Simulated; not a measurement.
**Preparing BaZrO3 (Pm-3m) as a host crystal**

Aim: the runs on the perfect crystal BaZrO3 (Pm-3m) that a defect calculation needs first.

Program: an electronic-structure code. Level of theory: plane-wave PAW DFT, PBEsol; relaxation of the host's cell and atoms, in the first sound run; inputs show where later runs differ. Results are calculated unless marked as measured.

**What experiment says.**

“EXAFS study of lead-free relaxor ferroelectric BaTi(1-x)Zr(x)O3 at the Zr K-edge” (2006, arxiv:cond-mat/0602127) reports for BaZrO3, cubic perovskite, by X-ray diffraction (solid-state synthesised powder, 300 K): lattice constant a (cubic cell parameter) 4.192 ± 0.001 Å.

For BaZrO3, cubic perovskite (ceramic, earlier study, 10 K), “Broadband dielectric spectroscopy of Ba(Zr,Ti)O3: dynamics of relaxors and diffuse ferroelectrics” (2013, arxiv:1312.3131) quotes earlier work: static dielectric constant (static permittivity) about 40 [polycrystalline ceramic; value quoted from the authors' earlier paper].

Most raw output is cut from this account.

## (1) Starting point

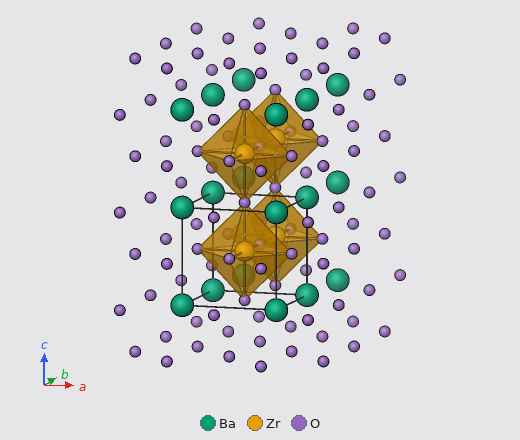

The cell as given, slightly off an axis (barium teal, zirconium orange, oxygen purple). 1×2×2 cells are drawn. Some periodic images of atoms are drawn too.

## (2) Host cell relaxation

Cell and atoms are relaxed together, until forces and stress fall under their thresholds.

cell/input.yaml reads:

```yaml
crystal:
  lattice:
    - [4.2123872, 0.0, 0.0]
    - [0.0, 4.2123872, 0.0]
    - [0.0, 0.0, 4.2123872]
  atoms:
    - { symbol: Ba, position: [0.0, 0.0, 0.0] }
    - { symbol: Zr, position: [0.5, 0.5, 0.5] }
    - { symbol: O, position: [0.5, 0.0, 0.5] }
    - { symbol: O, position: [0.5, 0.5, 0.0] }
    - { symbol: O, position: [0.0, 0.5, 0.5] }
basis:
  ecutwfc: 420
  xc_grid: 2
hamiltonian:
  xc: pbesol
kpoints:
  mp_grid: { grid: [7, 7, 7] }
scf:
  occupations: { method: fixed }
  max_iter: 100
relax:
  f_tol: 0.005
  max_steps: 60
  cell: {}
output:
  forces: true
  stress: true
checkpoint:
  write: "../cell.run"
  compress: false
  write_wavefunctions: false
  write_every: 100000
```

Started as:

```
dft run input.yaml --threads 4 --pin off --max-ram 6594MiB --backend cpu --events-out ev --progress --plain --runs-dir out
```

It took 3.5 s on 4 threads of Arm Neoverse V2, shared host; peak memory 0.41 GiB; 12 s of CPU time.

Step by step:

```tsv
step	energy less that of the first step (eV)	largest force component (eV/Å)	pressure (GPa)	volume (Å³)
1	0.0000	0.0000	-3.52	74.75
2	-0.0209	0.0000	2.09	72.23
3	-0.0235	0.0000	-0.07	73.15
4	-0.0236	0.0000	0.00	73.12
5	-0.0186	0.0000	-0.12	73.12
6	-0.0188	0.0000	0.00	73.07
7*	-0.0187	0.0000	0.00	73.07
```

Relaxation steps marked * repeat the geometry before them on a plane-wave basis chosen anew for their cell, so energy and pressure can jump there. The log counts 2 steps on a newly chosen plane-wave basis, not all of them marked here; energy and pressure can jump at such steps.

Forces are held to the 48 operations that the run works with; a distortion that breaks them can't arise in this run.

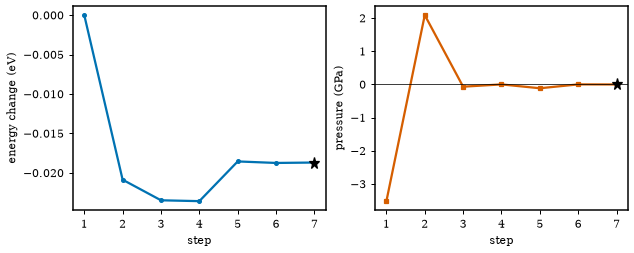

Energy and pressure along the relaxation. Stars mark steps on a basis chosen anew.

```tsv
conventional cell, symmetrised	before	after	change
a (Å)	4.212	4.181	-0.8 %
b (Å)	4.212	4.181	-0.8 %
c (Å)	4.212	4.181	-0.8 %
volume (Å³/atom)	14.95	14.61	-2.2 %
```

Final coordinates:

```xyz
5
Lattice="4.1806 0.0000 0.0000 0.0000 4.1806 0.0000 0.0000 0.0000 4.1806" Properties=species:S:1:pos:R:3 pbc="T T T"
Ba    0.0000    0.0000    0.0000
Zr    2.0903    2.0903    2.0903
O     2.0903    0.0000    2.0903
O     2.0903    2.0903    0.0000
O     0.0000    2.0903    2.0903
```

This step gave:

```yaml
pressure: -0.003077 GPa
```

The relaxation ends with a pressure of 0.00 GPa.

## (3) Dielectric tensors of the host

The response to a uniform electric field gives the electronic dielectric tensor.

This step: plane-wave PAW DFPT, PBEsol; dielectric tensors, Born charges and zone-centre modes of the host.

eps/input.yaml reads:

```yaml
crystal:
  lattice:
    - [4.1806367287, 0.0, 0.0]
    - [0.0, 4.1806367287, 0.0]
    - [0.0, 0.0, 4.1806367287]
  atoms:
    - { symbol: Ba, position: [0.0, 0.0, 0.0] }
    - { symbol: Zr, position: [0.5, 0.5, 0.5] }
    - { symbol: O, position: [0.5, 0.0, 0.5] }
    - { symbol: O, position: [0.5, 0.5, 0.0] }
    - { symbol: O, position: [0.0, 0.5, 0.5] }
basis:
  ecutwfc: 420
hamiltonian:
  xc: pbesol
kpoints:
  mp_grid: { grid: [6, 6, 6] }
scf:
  occupations: { method: fixed }
  max_iter: 100
phonons:
  method: dfpt
  dielectric: true
  rigid_motions: translations
```

Run time: 31 s. Hardware: 4 threads; peak memory 0.99 GiB; 1.9 min of CPU time.

Electronic dielectric tensor:

```
4.93 0.00 0.00
0.00 4.93 0.00
0.00 0.00 4.93
```

Static dielectric tensor:

```
75.56  0.00  0.00
 0.00 75.56  0.00
 0.00  0.00 75.56
```

The electronic dielectric tensor is isotropic, 4.93. The static dielectric tensor is isotropic, 75.56.

## (4) Summary of results

```json
{
  "primitive cell vectors, lengths": "4.181, 4.181, 4.181 Å",
  "electronic dielectric constant": "4.93",
  "static dielectric constant": "75.56",
  "gap on the k-mesh of the response run (PBEsol)": "3.17 eV"
}
```

What this shows: The cell shrank by 2.2 % in volume. The k-mesh can miss the band edges, so this gap is an upper bound at this level. All at zero temperature.

Computed beside measured:

| quantity | measured | PBEsol |
| --- | --- | --- |
| lattice constant a (Å) | 4.192 | 4.181 (-0.3 %) |
| static dielectric constant (mean of the tensor) | 40 | 75.56 (+88.9 %) |

Measured values from arxiv:cond-mat/0602127 (2006) and arxiv:1312.3131 (2013).

Verdict: The lattice constant a is off by -0.3 %: good agreement. The static dielectric constant is off by +88.9 %. The grades are ours: good and fair within 0.7 and 1.5 % for the lattice constant a and 10 and 25 % for the static dielectric constant. Zero-point motion and thermal expansion (measured at up to 300 K) are not in the computed lattice constants and static dielectric constant.

[Logs are printed without paths, hosts, clocks, repeated set-up lines and the standing remarks that a program may print on its own settings, such as how far it seeks lower states.]

[Hosts, paths, dates, database ids (printed as entryN), source tags and the programs' standing remarks are cut or masked in the printed files.]

[Runs of the host that timed out are not shown.]

[For some hosts the program warned that the k-mesh of the response run may be too coarse for force constants and the static dielectric constant; such warnings are not always shown.]
